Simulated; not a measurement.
# ClF2GeH3Si: one molecule under many settings, part 2 of 2

Gaussian basis; the settings change from run to run. Earlier steps stand in the parts before.

**7. B2GP-PLYP/def2-mTZVPP**

This run has charge +1, multiplicity 2, coordinates scaled by 1.05, density fitting with cc-pVTZ-jkfit, the search for lower states set to off.

in.yaml

```yaml
crystal:
  periodic: [false, false, false]
  atoms:
    - {symbol: F, position_ang: [-0.027923, -1.943980, 1.385091]}
    - {symbol: Si, position_ang: [0.540277, -1.067813, 0.089663]}
    - {symbol: F, position_ang: [2.186898, -0.940611, 0.292394]}
    - {symbol: Cl, position_ang: [0.192198, -2.219660, -1.673553]}
    - {symbol: Ge, position_ang: [-0.528211, 1.174289, -0.017376]}
    - {symbol: H, position_ang: [-0.212316, 1.986580, 1.336688]}
    - {symbol: H, position_ang: [0.063379, 1.968923, -1.286015]}
    - {symbol: H, position_ang: [-2.117494, 0.982317, -0.185377]}
basis:
  gaussian: {orbitals: def2-mTZVPP, fitting: {mean_field: cc-pVTZ-jkfit}}
total_charge: 1
magnetization: {spin_polarized: true, initial_magnetization: 1}
hamiltonian: {xc: {name: B2GP-PLYP}}
scf: {lower_state_search: off}
```

Command:

```
> dft run in.yaml --threads 4 --pin off --events-out ev --progress --plain --max-ram 10444MiB
```

Output:

```text
Functional definition: B2GP-PLYP
  name "B2GP-PLYP"
  cite "Karton, Tarnopolsky, Lamère, Schatz & Martin, J. Phys. Chem. A 112, 12868 (2008) doi:10.1021/jp801805p"
  cite "Becke, Phys. Rev. A 38, 3098 (1988) doi:10.1103/PhysRevA.38.3098"
  cite "Lee, Yang & Parr, Phys. Rev. B 37, 785 (1988) doi:10.1103/PhysRevB.37.785"
  parameter a = 0.65
  parameter c = 0.36
  exchange = (1 - a)*b88_x + a*exact_x
  correlation = (1 - c)*lyp_c + c*(mp2_os + mp2_ss)
these checks for a lower state are left out or cut short: stability, starts, cluster_reference, orbital_swaps, neighbouring_geometries, increment
697 factors; integrals over basis functions are off by at most 2.7e-1 eV
mean field evaluation 1: about -82349.8487 eV, gradient 5.0e1 eV
mean field evaluation 2: about -82349.8483 eV, gradient 5.0e1 eV
mean field evaluation 4: about -82357.9486 eV, gradient 1.1e1 eV
mean field evaluation 8: about -82358.8725 eV, gradient 7.1e-1 eV
mean field evaluation 16: about -82358.9390 eV, gradient 1.5e-2 eV
mean field evaluation 32: about -82358.9390 eV, gradient 9.1e-6 eV
mean field -82358.93899703 eV, -3026.6351832471 hartree, gradient 9.1e-6 eV, S^2 0.768623; 0 other end points of the search recorded, 0 dependent functions left out
21 core orbitals not correlated: weight in the atoms' cores, before any rotation towards them, 1.000 or more for the frozen orbitals, at most 0.000 for the correlated occupied ones
reference -82358.93911993 eV, -3026.6351877633 hartree; 21, 20 occupied and 111, 112 virtual orbitals, 697 factors
second order -28.32150952 eV of doubles, -0.00000000 eV of singles
Total energy: -82369.13486335 eV, -3027.0098744234 hartree
Checks for a lower state left out: stability, starts, cluster_reference, orbital_swaps, neighbouring_geometries, increment
```

It took 3.6 s on 4 threads of Arm Neoverse V1, shared host.

⟨S²⟩ 0.769.

**8. CAM-B3LYP/def2-mTZVPP**

in.yaml

```yaml
crystal:
  periodic: [false, false, false]
  atoms:
    - {symbol: F, position_ang: [-0.026593, -1.851410, 1.319135]}
    - {symbol: Si, position_ang: [0.514550, -1.016965, 0.085393]}
    - {symbol: F, position_ang: [2.082760, -0.895820, 0.278470]}
    - {symbol: Cl, position_ang: [0.183046, -2.113962, -1.593860]}
    - {symbol: Ge, position_ang: [-0.503058, 1.118370, -0.016548]}
    - {symbol: H, position_ang: [-0.202206, 1.891981, 1.273037]}
    - {symbol: H, position_ang: [0.060361, 1.875164, -1.224776]}
    - {symbol: H, position_ang: [-2.016661, 0.935540, -0.176550]}
basis:
  gaussian: {orbitals: def2-mTZVPP}
hamiltonian: {xc: {name: CAM-B3LYP}}
```

Same command.

Output:

```text
Functional definition: CAM-B3LYP
  name "CAM-B3LYP"
  cite "Yanai, Tew & Handy, Chem. Phys. Lett. 393, 51 (2004) doi:10.1016/j.cplett.2004.06.011"
  cite "Iikura, Tsuneda, Yanai & Hirao, J. Chem. Phys. 115, 3540 (2001) doi:10.1063/1.1383587"
  cite "Becke, Phys. Rev. A 38, 3098 (1988) doi:10.1103/PhysRevA.38.3098"
  cite "Lee, Yang & Parr, Phys. Rev. B 37, 785 (1988) doi:10.1103/PhysRevB.37.785"
  cite "Vosko, Wilk & Nusair, Can. J. Phys. 58, 1200 (1980) doi:10.1139/p80-159"
  parameter alpha = 0.19
  parameter beta = 0.46
  parameter omega = 0.33/bohr
  parameter ac = 0.81
  # Exact exchange under (alpha + beta erf(omega r))/r, Becke's under what is left of 1/r.
  exchange = (1 - alpha - beta)*b88_x + beta*b88_x_sr(omega) + alpha*exact_x + beta*exact_x_lr(omega)
  correlation = (1 - ac)*vwn5_c + ac*lyp_c
1368 factors; their error is unknown
454 factors; integrals over basis functions are off by at most 6.6e-6 eV
mean field evaluation 1: about -82408.1708 eV, gradient 4.9e1 eV
mean field evaluation 2: about -82405.9365 eV, gradient 6.6e1 eV
mean field evaluation 4: about -82411.3417 eV, gradient 1.5e0 eV
mean field evaluation 8: about -82411.5998 eV, gradient 1.7e-1 eV
mean field -82411.59983078 eV, -3028.5704331926 hartree, gradient 8.3e-5 eV, S^2 0.000000; 0 other end points of the search recorded, 0 dependent functions left out
reference -82411.59995915 eV, -3028.5704379099 hartree; 42, 42 occupied and 111, 111 virtual orbitals, 1368 factors
Total energy: -82411.59995915 eV, -3028.5704379099 hartree
```

Wall time 2.2 s (4 threads of Arm Neoverse V1, shared host).

**9. BLYP/pcseg-2**

Options: density fitting with cc-pVTZ-jkfit, a point charge of 0.50 e beside it, D3(BJ) dispersion, high accuracy.

Edit in.yaml of step 8 so:

```diff
@@ -12,3 +12,5 @@
 basis:
-  gaussian: {orbitals: def2-mTZVPP}
-hamiltonian: {xc: {name: CAM-B3LYP}}
+  gaussian: {orbitals: pcseg-2, fitting: {mean_field: cc-pVTZ-jkfit}, point_charges: [{charge: 0.50, position_ang: [4.728, 0.320, 0.570]}]}
+hamiltonian: {xc: {name: BLYP}, dispersion: d3bj}
+accuracy: high
+output: {forces: true}
```

Launched as before.

Output:

```text
Functional definition: BLYP
  name "BLYP"
  cite "Becke, Phys. Rev. A 38, 3098 (1988) doi:10.1103/PhysRevA.38.3098"
  cite "Lee, Yang & Parr, Phys. Rev. B 37, 785 (1988) doi:10.1103/PhysRevB.37.785"
  parameter beta = 0.0042
  parameter a = 0.04918
  parameter b = 0.132
  parameter c = 0.2533
  parameter d = 0.349
  exchange = b88_x(beta = beta)
  correlation = lyp_c(a = a, b = b, c = c, d = d)
697 factors; integrals over basis functions are off by at most 9.4e-1 eV
mean field evaluation 1: about -82407.6751 eV, gradient 5.7e1 eV
mean field evaluation 2: about -82394.0009 eV, gradient 1.1e2 eV
mean field evaluation 4: about -82412.2922 eV, gradient 2.7e0 eV
mean field evaluation 8: about -82412.3068 eV, gradient 1.3e-1 eV
mean field evaluation 16: about -82412.3068 eV, gradient 1.4e-5 eV
mean field -82412.30680201 eV, -3028.5964139058 hartree, gradient 2.8e-8 eV, S^2 0.000000; 0 other end points of the search recorded, 0 dependent functions left out
the calculation of the forces begins
reference -82412.30686304 eV, -3028.5964161486 hartree; 42, 42 occupied and 171, 171 virtual orbitals, 697 factors
Total energy: -82412.74356038 eV, -3028.6124644799 hartree
Atom 0 at    -0.026593    -1.851410     1.319135 Å, force    -0.153610    -0.348872     0.600113 eV/Å
Atom 1 at     0.514550    -1.016965     0.085393 Å, force    -1.091008     0.221590    -0.407105 eV/Å
Atom 2 at     2.082760    -0.895820     0.278470 Å, force     1.452273     0.179221     0.201813 eV/Å
Atom 3 at     0.183046    -2.113962    -1.593860 Å, force    -0.014665    -0.239781    -0.390866 eV/Å
Atom 4 at    -0.503058     1.118370    -0.016548 Å, force    -0.130768     0.132457     0.002367 eV/Å
Atom 5 at    -0.202206     1.891981     1.273037 Å, force     0.047740     0.082250     0.125915 eV/Å
Atom 6 at     0.060361     1.875164    -1.224776 Å, force     0.074415     0.074916    -0.112496 eV/Å
Atom 7 at    -2.016661     0.935540    -0.176550 Å, force    -0.093076    -0.029437    -0.010617 eV/Å
Dipole moment:    -0.360668     0.327588    -0.094004 e Å
```

Wall time 4.7 s (4 threads of Arm Neoverse V1, shared host).

Largest force 1.477 eV/Å, dipole 2.38 D.

**10. PBEsol/def2-TZVPP**

This run has D3(BJ) with three-body dispersion.

Edit in.yaml of step 9 so:

```diff
@@ -12,5 +12,4 @@
 basis:
-  gaussian: {orbitals: pcseg-2, fitting: {mean_field: cc-pVTZ-jkfit}, point_charges: [{charge: 0.50, position_ang: [4.728, 0.320, 0.570]}]}
-hamiltonian: {xc: {name: BLYP}, dispersion: d3bj}
-accuracy: high
+  gaussian: {orbitals: def2-TZVPP}
+hamiltonian: {xc: {name: PBEsol}, dispersion: d3bjatm}
 output: {forces: true}
```

Launched as before.

Output:

```text
Functional definition: PBEsol
  name "PBEsol"
  cite "Perdew et al., Phys. Rev. Lett. 100, 136406 (2008) doi:10.1103/PhysRevLett.100.136406"
  cite "Perdew, Burke & Ernzerhof, Phys. Rev. Lett. 77, 3865 (1996) doi:10.1103/PhysRevLett.77.3865"
  parent pbesol
  exchange = pbesol_x
  correlation = pbesol_c
1429 factors; their error is unknown
mean field evaluation 1: about -82293.1623 eV, gradient 5.2e1 eV
mean field evaluation 2: about -82283.7540 eV, gradient 9.9e1 eV
mean field evaluation 4: about -82296.5555 eV, gradient 2.6e0 eV
mean field evaluation 8: about -82296.5638 eV, gradient 6.8e-2 eV
mean field evaluation 16: about -82296.5288 eV, gradient 3.7e-4 eV
mean field -82296.52876742 eV, -3024.3416496119 hartree, gradient 2.4e-5 eV, S^2 0.000000; 0 other end points of the search recorded, 0 dependent functions left out
the calculation of the forces begins
reference -82296.52880919 eV, -3024.3416511471 hartree; 42, 42 occupied and 194, 194 virtual orbitals, 1429 factors
Total energy: -82296.61553563 eV, -3024.3448382850 hartree
Atom 0 at    -0.026593    -1.851410     1.319135 Å, force    -0.153923    -0.212178     0.324573 eV/Å
Atom 1 at     0.514550    -1.016965     0.085393 Å, force    -0.266075     0.305553    -0.258359 eV/Å
Atom 2 at     2.082760    -0.895820     0.278470 Å, force     0.412625     0.044342     0.044785 eV/Å
Atom 3 at     0.183046    -2.113962    -1.593860 Å, force    -0.025688    -0.071181    -0.116876 eV/Å
Atom 4 at    -0.503058     1.118370    -0.016548 Å, force     0.078661    -0.162114     0.010404 eV/Å
Atom 5 at    -0.202206     1.891981     1.273037 Å, force     0.017348     0.054399     0.083828 eV/Å
Atom 6 at     0.060361     1.875164    -1.224776 Å, force     0.035152     0.050775    -0.077600 eV/Å
Atom 7 at    -2.016661     0.935540    -0.176550 Å, force    -0.098101    -0.009596    -0.010753 eV/Å
Dipole moment:    -0.173322     0.313883    -0.063118 e Å
```

Run time: 2.7 s. Hardware: 4 threads of Arm Neoverse V1, shared host.

Largest force 0.481 eV/Å, dipole 1.75 D.

**11. The runs in one table**

```tsv
level	charge	multiplicity	geometry	functions	energy (eV)	time
RPA/cc-pVDZ	0	1	relaxed, point charge	106	-82330.754	2.1 s
rPW86-PBE/6-31G	0	1	relaxed	79	-82440.247	4 s
revPBE0/def2-TZVPP	0	1	relaxed	236	-82399.642	3.3 s
MP2/aug-cc-pVTZ	0	1	relaxed	320	-82336.462	10 s
PBE/cc-pVDZ	0	1	relaxed	106	-82381.692	5 s
B2GP-PLYP/def2-mTZVPP	1	2	scaled	153	-82369.135	3.6 s
CAM-B3LYP/def2-mTZVPP	0	1	relaxed	153	-82411.600	2.2 s
BLYP/pcseg-2	0	1	relaxed, point charge	213	-82412.744	4.7 s
PBEsol/def2-TZVPP	0	1	relaxed	236	-82296.616	2.7 s
```

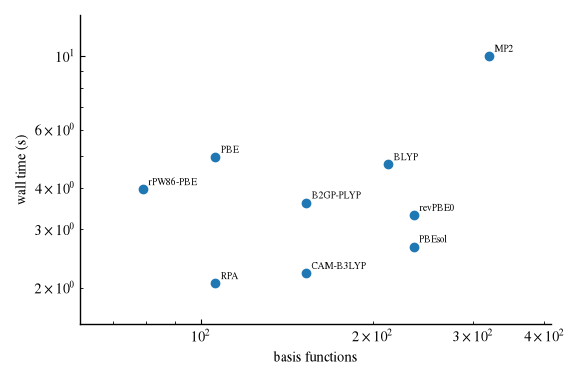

Wall time against the number of basis functions (shared host).

**12. Summary of results**

The summary covers parts 1 to 2.

| quantity | value |
| --- | --- |
| runs | 9 |
| quickest | RPA/cc-pVDZ, 2.1 s |
| slowest | MP2/aug-cc-pVTZ, 10 s |
| spread of total energies, same state and geometry | 143.6 eV |
| dipole, same state and geometry | 1.74 to 2.84 D |

**Reading.** Run time spans a factor of 5, from RPA/cc-pVDZ to MP2/aug-cc-pVTZ. The jobs differ in tasks and options as well as level. The totals spread over 144 eV; they can't be compared across methods or bases. At the PBE0-D4/def2-TZVP geometry and in the same state, runs without warnings or point charges leave forces up to 4.49 eV/Å (rPW86-PBE/6-31G). At that geometry and state the dipole changes by 64 % between the lowest and highest value.
